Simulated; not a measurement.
**Single-point calculation of MnNi$_{3}$**

MnNi$_{3}$ (Pm-3m, 4 atoms in the cell), computed with DFT, PBE, plane waves, PAW, spin-polarised.

The structure derives from an entry of the Crystallography Open Database. Figures and captions count atoms from 1; the log counts them from 0 in places.

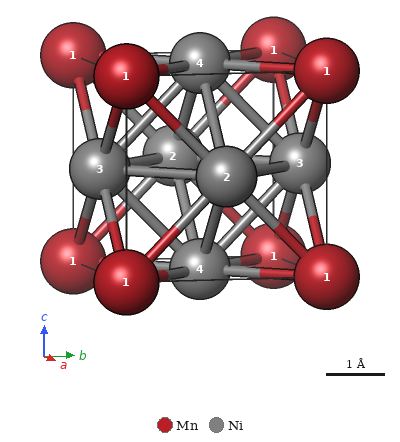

*The structure as given in the input (ball-and-stick view of the cell of the calculation, seen slightly off an axis; atoms are numbered from 1 in the order of the input).*

## The input
```yaml
crystal:
  lattice:
    - [3.6254191785, 0.0, 0.0]
    - [0.0, 3.6254191785, 0.0]
    - [0.0, 0.0, 3.6254191785]
  atoms:
    - { symbol: Mn, position: [0.0, 0.0, 0.0], spin: 3.59 }
    - { symbol: Ni, position: [0.0, 0.5, 0.5], spin: 0.59 }
    - { symbol: Ni, position: [0.5, 0.0, 0.5], spin: 0.59 }
    - { symbol: Ni, position: [0.5, 0.5, 0.0], spin: 0.59 }
basis:
  ecutwfc: 300
  ecutrho_ratio: 4
kpoints:
  mp_grid: { grid: [6, 6, 6] }
hamiltonian:
  xc: pbe
scf:
  occupations: { method: gaussian, width: 0.05 }
output:
  forces: true
  stress: true
  eigenvalues: true
  populations: true
magnetization:
  spin_polarized: true
```

Command:
```bash
dft run input.yaml --threads 1 --pin off --max-ram 2560MiB --backend cpu --events-out ev --progress --plain --runs-dir out
```

## The program's output
```
Warning: basis.ecutwfc = 300 eV is below the records' recommended 420 eV, and the density's cutoff is lower with it unless basis.ecutrho_ratio is high enough to keep the records' density cutoff: compare with a run at a higher cutoff
Warning: basis.ecutrho_ratio = 4 (ecutrho = 1200 eV) is below the records' recommended 1680 eV
Engine: dft, aarch64-unknown-linux-gnu
Pseudopotentials: kind: paw
Pseudopotential: Mn, paw, valence charge 15, recommended cutoff 420 eV (normal), Mn.paw
Pseudopotential: Ni, paw, valence charge 18, recommended cutoff 420 eV (normal), Ni.paw
Functional definition: PBE
  parameter kappa = 0.804
  parameter beta = 0.06672455060314922
  exchange = pbe_x(kappa = kappa, mu = beta*pi^2/3)
  correlation = pbe_c(beta = beta)
Crystal: 4 atoms, lattice volume = 47.651 Å³
Basis set: ecut = 300 eV, 587 PW (Γ), exchange–correlation on 48×48×48 points (8 copies of the dense FFT grid, shifted against one another)
Bands: 45, of which v1, the nominal top of the filled ones, is band 35 counted from 1 (34 counted from 0)
Symmetry: 48 space group operations
Space group: Pm-3m (ITA 221), of the structure as read, at distance tolerance 3.6e-5 Å
Magnetic group: BNS 221.92 (UNI 1594), of the structure as read, at distance tolerance 3.6e-5 Å
k-points: 20 of 216
Non-local potential: Mn, projectors of the file, l = 0: 3, l = 1: 2, l = 2: 3, l = 3: 1
Non-local potential: Ni, projectors of the file, l = 0: 3, l = 1: 2, l = 2: 3, l = 3: 1
PAW form: soft (Blöchl's): semilocal exchange-correlation on the pseudo side does not see the compensation charge
PAW one-centre angular grid: Mn, 590 points (default); XC on 64 Gauss nodes
PAW one-centre angular grid: Ni, 590 points (default); XC on 64 Gauss nodes
Initial density: superposition of atomic densities (chi_scale 0.1, normalization cell)
Starting moments: Σ|m| = 5.36 μB on 4 of 4 sites
Initial wavefunctions: pseudopotential atomic-orbital guess
Functional: x = pbe(κ = 0.804, μ = 0.2195149727645171), c = pbe(β = 0.06672455060314922)
iter 1 solved again at ethr=2.96e-3 eV; its pass at ethr=3.10e-3 eV (dr2=2.04e0 eV) is discarded
SCF iter   1: F=—  HF=-21415.300586 eV  |F-HF|=—  |Δ(HF+E_count)|=         —  Δρ=5.86e-2 (↑5.11e-2 ↓5.86e-2)  dr2=2.04e0  dr2_m=6.05e-1  M=4.760 μB ∫|m|=4.982 μB  β_m=0.30  ethr=2.96e-3  ⟨swp⟩=1.0  Hψ=7674  notcnv=0
Mixer restart at iter 1: flushing history
preconditioner: auto → Kerker (q_TF=auto, 2.902 Å⁻¹)  [metal: Δε(μ)=0.015 eV  Ē_g=7.730 eV  σ=0.050 eV  W_gap=0.16  n_scr=18 (ndim 8)  ℏωp=32.7 eV  f_vac=0.000  D(μ)=8.36/eV (n_scr^D=146)]
spin=Collinear: Kerker preconditioning applied to the charge; magnetization (m = ρ↑ − ρ↓) channel mixes plain (no charge-response kernel on spin).
SCF iter   2: F=—  HF=-21414.589241 eV  |F-HF|=—  |Δ(HF+E_count)|=   7.11e-1  Δρ=3.17e-2 (↑3.17e-2 ↓2.06e-2)  dr2=4.72e-1  dr2_m=1.30e-1  M=5.057 μB ∫|m|=5.307 μB  β_m=0.31  ethr=2.96e-3  ⟨swp⟩=2.0  Hψ=2815  notcnv=0
SCF iter   3: F=—  HF=-21415.653775 eV  |F-HF|=—  |Δ(HF+E_count)|=    1.06e0  Δρ=2.82e-2 (↑2.82e-2 ↓1.70e-2)  dr2=3.35e-1  dr2_m=9.72e-2  M=5.115 μB ∫|m|=5.410 μB  β_m=0.43  ethr=6.85e-4  ⟨swp⟩=2.0  Hψ=2393  notcnv=0  defer=143
SCF iter   4: F=—  HF=-21416.854271 eV  |F-HF|=—  |Δ(HF+E_count)|=    1.20e0  Δρ=1.97e-2 (↑1.86e-2 ↓1.97e-2)  dr2=4.45e-1  dr2_m=1.24e-2  M=5.002 μB ∫|m|=5.363 μB  β_m=0.54  ethr=4.85e-4  ⟨swp⟩=2.3  Hψ=2393  notcnv=0  defer=146
SCF iter   5: F=—  HF=-21417.379560 eV  |F-HF|=—  |Δ(HF+E_count)|=   5.25e-1  Δρ=9.54e-3 (↑5.92e-3 ↓9.54e-3)  dr2=8.53e-2  dr2_m=4.97e-3  M=4.961 μB ∫|m|=5.387 μB  β_m=0.77  ethr=4.85e-4  ⟨swp⟩=2.0  Hψ=2790  notcnv=0  defer=146
SCF iter   6: F=—  HF=-21417.396554 eV  |F-HF|=—  |Δ(HF+E_count)|=   1.70e-2  Δρ=1.33e-3 (↑1.33e-3 ↓9.90e-4)  dr2=1.83e-3  dr2_m=1.49e-4  M=4.928 μB ∫|m|=5.369 μB  β_m=0.78  ethr=1.24e-4  ⟨swp⟩=2.1  Hψ=2766  notcnv=0  defer=145
SCF iter   7: F=—  HF=-21417.397035 eV  |F-HF|=—  |Δ(HF+E_count)|=   4.81e-4  Δρ=1.80e-3 (↑1.24e-3 ↓1.80e-3)  dr2=1.29e-3  dr2_m=6.34e-4  M=4.946 μB ∫|m|=5.393 μB  β_m=0.78  ethr=2.65e-6  ⟨swp⟩=2.1  Hψ=2421  notcnv=0  defer=141
SCF iter   8: F=—  HF=-21417.397155 eV  |F-HF|=—  |Δ(HF+E_count)|=   1.20e-4  Δρ=5.78e-4 (↑5.78e-4 ↓5.48e-4)  dr2=6.48e-5  dr2_m=1.12e-4  M=4.952 μB ∫|m|=5.404 μB  β_m=0.89  ethr=1.88e-6  ⟨swp⟩=2.0  Hψ=2816  notcnv=0  defer=141
SCF iter   9: F=—  HF=-21417.397188 eV  |F-HF|=—  |Δ(HF+E_count)|=   3.29e-5  Δρ=2.36e-4 (↑1.90e-4 ↓2.36e-4)  dr2=3.37e-5  dr2_m=9.91e-6  M=4.949 μB ∫|m|=5.401 μB  β_m=0.95  ethr=9.40e-8  ⟨swp⟩=2.0  Hψ=2658  notcnv=0  defer=141
SCF iter  10: F=—  HF=-21417.397192 eV  |F-HF|=—  |Δ(HF+E_count)|=   3.75e-6  Δρ=1.01e-4 (↑1.01e-4 ↓6.45e-5)  dr2=6.18e-6  dr2_m=1.55e-6  M=4.948 μB ∫|m|=5.400 μB  β_m=0.97  ethr=4.89e-8  ⟨swp⟩=1.6  Hψ=2096  notcnv=0  defer=141
SCF iter  11: F=—  HF=-21417.397192 eV  |F-HF|=—  |Δ(HF+E_count)|=   1.58e-7  Δρ=3.41e-5 (↑8.01e-6 ↓3.41e-5)  dr2=4.91e-7  dr2_m=9.92e-8  M=4.949 μB ∫|m|=5.400 μB  β_m=0.99  ethr=8.95e-9  ⟨swp⟩=1.9  Hψ=2358  notcnv=0  defer=141
SCF iter  12: F=—  HF=-21417.397192 eV  |F-HF|=—  |Δ(HF+E_count)|=   4.13e-9  Δρ=5.30e-6 (↑2.78e-6 ↓5.30e-6)  dr2=1.30e-8  dr2_m=3.95e-9  M=4.949 μB ∫|m|=5.400 μB  β_m=0.99  ethr=7.12e-10  ⟨swp⟩=2.1  Hψ=2288  notcnv=0  defer=141
SCF iter  13: F=-21417.397192 eV  HF=-21417.397192 eV  |F-HF|=4.33e-10  |Δ(HF+E_count)|=  5.75e-10  Δρ=1.25e-6 (↑2.36e-7 ↓1.25e-6)  dr2=6.30e-10  dr2_m=1.70e-10  M=4.949 μB ∫|m|=5.400 μB  ethr=1.88e-11  ⟨swp⟩=6.3  Hψ=5886  notcnv=0
SCF 1 converged in 13 iterations: F = -21417.397192 eV  dr2 = 6.30e-10
  greatest PAW one-centre occupation: 1.003 electrons in one spin orbital (limit 2), on the Ni atom at site 3 (counted from 0), in its partial waves of l = 1
```

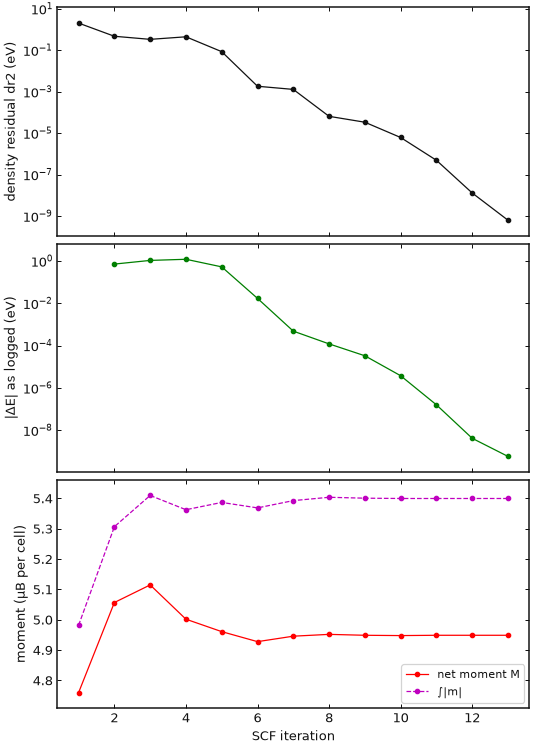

*Convergence of the self-consistent field: density residual dr2, size of the energy change and magnetic moment against the SCF iteration.*

The residual falls almost steadily, with no more than small rises. The net moment goes from 4.8 to 4.9 μB per cell.

```
SCF converged after 13 iterations
Magnetization: 4.9490 μB (36.9745 up, 32.0255 down)
Absolute magnetization: 5.4017 μB (∫|ρ↑−ρ↓|, with the PAW one-centre terms)
Spin contamination: 0.1821 ħ² per cell (⟨S²⟩ above its minimum at these occupations)
Per-site moments (μB) at R_I (Å): [(3.312440978900496, 1.057467875376459), (0.5566835989600735, 1.057467875376459), (0.5566835989600731, 1.057467875376459), (0.5566835989600742, 1.057467875376459)]
Free energy (F): -21417.397192 eV
Harris-Foulkes:  -21417.397192 eV  (|F-HF|=4.33e-10)
Internal energy: -21417.391094 eV  (E = F + TS)
E sigma→0 (E₀):  -21417.394143 eV
Entropy (-TS):   -0.006098 eV (-1.524 meV/atom)
Fermi energy:    16.621008 eV
--- Per-component energies (eV) ---
  E_band       = -1133.917539
  E_kinetic    = 1151.081307
  E_local      = -12531.719462  (includes V_loc(G=0)·N_el)
  E_nonlocal   = 2179.956462
  E_hartree    = 5234.722006
  E_xc         = -366.014138
  E_vxc        = -470.686460  (∫ρ·V_xc dr)
  E_paw        = -6217.703948  (= ΣΔE_a)
  E_vpaw       = -1931.976187  (= ΣTr[D̂ρ^β])
  E_aug_tail   = -0.014679  (compensation charges beyond the density's cutoff)
  E_ewald      = -10867.698641
  E_smearing   = -0.006098  (= −TS)
  E_closure    = -0.000000  (closes the sum)
  Σ components = -21417.397192   (vs F -21417.397192, Δ=0.00e0)
--- Forces (eV/Å), atoms counted from 1 ---
  atom   1  Mn    -0.00000000    -0.00000000     0.00000000
  atom   2  Ni     0.00000000    -0.00000000     0.00000000
  atom   3  Ni     0.00000000    -0.00000000    -0.00000000
  atom   4  Ni     0.00000000    -0.00000000     0.00000000
  max |Σ_I F_I| component: 8.94e-29 eV/Å
--- Stress (GPa, compression-positive) ---
       -6.393954      -0.000000      -0.000000
        0.000000      -6.393954       0.000000
        0.000000       0.000000      -6.393954
  P = ⅓ Tr σ = -6.3940 GPa (-63.940 kbar)
--- Band table (eV; the first three rows and the last of 40) ---
  k-point 0 ↑: bands = ["-86.8203", "-86.7983", "-86.7983", "-63.9912", "-47.2178", "-47.2178", "-47.2178", "-47.1570", "-47.1570", "-47.1570", "-47.1075", "-47.1075", "-47.1075", "-32.7129", "-32.7129", "-32.7129", "8.1976", "12.0706", "12.0706", "12.6537", "12.7661", "12.7661", "12.7661", "14.4943", "14.4943", "14.4943", "15.5781", "15.5781", "16.0177", "16.1688", "16.1688", "16.1688", "16.3358", "16.3358", "16.6468", "16.6468", "16.6468", "19.0661", "19.0661", "19.0661", "25.3195", "25.3195", "25.8041", "30.2737", "30.2737"]
  k-point 1 ↑: bands = ["-86.8190", "-86.7996", "-86.7983", "-63.9912", "-47.2028", "-47.2028", "-47.2002", "-47.1527", "-47.1527", "-47.1471", "-47.1204", "-47.1115", "-47.1115", "-32.7123", "-32.7107", "-32.7107", "8.5408", "12.1649", "12.2512", "12.7862", "12.8740", "12.8912", "12.8912", "14.3601", "14.5790", "14.5790", "15.4338", "15.6228", "15.7096", "15.7096", "15.9270", "16.1902", "16.2107", "16.2558", "16.3051", "16.3051", "16.6660", "17.6168", "20.0471", "20.0471", "25.4190", "25.6902", "27.5831", "29.0901", "29.0901"]
  k-point 2 ↑: bands = ["-86.8156", "-86.8029", "-86.7983", "-63.9911", "-47.1948", "-47.1948", "-47.1860", "-47.1545", "-47.1545", "-47.1460", "-47.1361", "-47.1167", "-47.1167", "-32.7156", "-32.7108", "-32.7108", "9.5204", "12.0134", "12.6468", "13.1187", "13.1701", "13.2502", "13.2502", "14.0303", "14.7414", "14.7414", "14.8736", "14.8736", "15.1521", "15.6089", "15.6340", "15.7504", "15.8295", "15.8295", "15.8601", "16.0822", "16.1903", "16.6645", "21.9056", "21.9056", "25.7340", "25.9237", "26.5966", "26.5966", "27.6397"]
  k-point 19 ↓: bands = ["-86.0679", "-86.0679", "-86.0679", "-60.3159", "-46.4923", "-46.4896", "-46.4896", "-46.4896", "-46.4126", "-46.4126", "-46.4126", "-46.3804", "-46.3804", "-29.1160", "-29.1160", "-29.1160", "12.7925", "12.7925", "12.7925", "12.9618", "15.0956", "15.0956", "15.0956", "15.3013", "15.3013", "15.3013", "15.5803", "15.5803", "16.4067", "16.6412", "16.6412", "16.6412", "16.8643", "16.8643", "16.8643", "18.2248", "18.2248", "18.2248", "18.9718", "18.9718", "23.1369", "23.1369", "23.1369", "23.6866", "37.2991"]
--- Löwdin populations: 4 sites ---
  site symbol       q [e]    m [muB]
     0     Mn     14.7192     3.5258
     1     Ni     17.8162     0.5166
     2     Ni     17.8162     0.5166
     3     Ni     17.8162     0.5166
  spilling = 0.012063 (of n_electrons = 69.000000)
```

## File populations.tsv
```
# site	symbol	l	j	q_up	q_dn
# orbitals = lowdin
# n_electrons = 69.000000
# spilling = 0.012063
0	Mn	0_3S	-	0.999468	0.999581
0	Mn	0_4S	-	0.465119	0.480809
0	Mn	1_3P	-	2.998478	2.998519
0	Mn	2_3D	-	4.659407	1.117794
1	Ni	0_3S	-	0.998000	0.997977
1	Ni	0_4S	-	0.451247	0.498133
1	Ni	1_3P	-	2.999116	2.998934
1	Ni	2_3D	-	4.717999	4.154754
2	Ni	0_3S	-	0.998000	0.997977
2	Ni	0_4S	-	0.451247	0.498133
2	Ni	1_3P	-	2.999116	2.998934
2	Ni	2_3D	-	4.717999	4.154754
3	Ni	0_3S	-	0.998000	0.997977
3	Ni	0_4S	-	0.451247	0.498133
3	Ni	1_3P	-	2.999116	2.998934
3	Ni	2_3D	-	4.717999	4.154754
```

## Key numbers

| quantity | value |
| --- | --- |
| outcome | converged |
| space group (tolerance 0.01 Å) | Pm-3m (221) |
| electrons treated | 69 |
| free energy | −21417.3972 eV |
| Fermi energy | 16.621 eV |
| gap on the k-point mesh | none (metallic) |
| net moment of the cell | 4.95 μB |
| integrated absolute moment | 5.40 μB |
| pressure | −6.39 GPa |
| largest force (length of the vector) | under 0.001 eV/Å |
| hardware | 1 thread of Arm Neoverse N1, 98 GiB of memory available, shared host |
| wall time | 15 s |
| peak memory | 0.4 GiB |

## Notes

Settings chosen away from the usual ones: volume x 1.040. These settings are looser than, or depart from, a standard set-up, so the numbers are not reference values for this system. The program warns: the cutoff is below the recommended one.
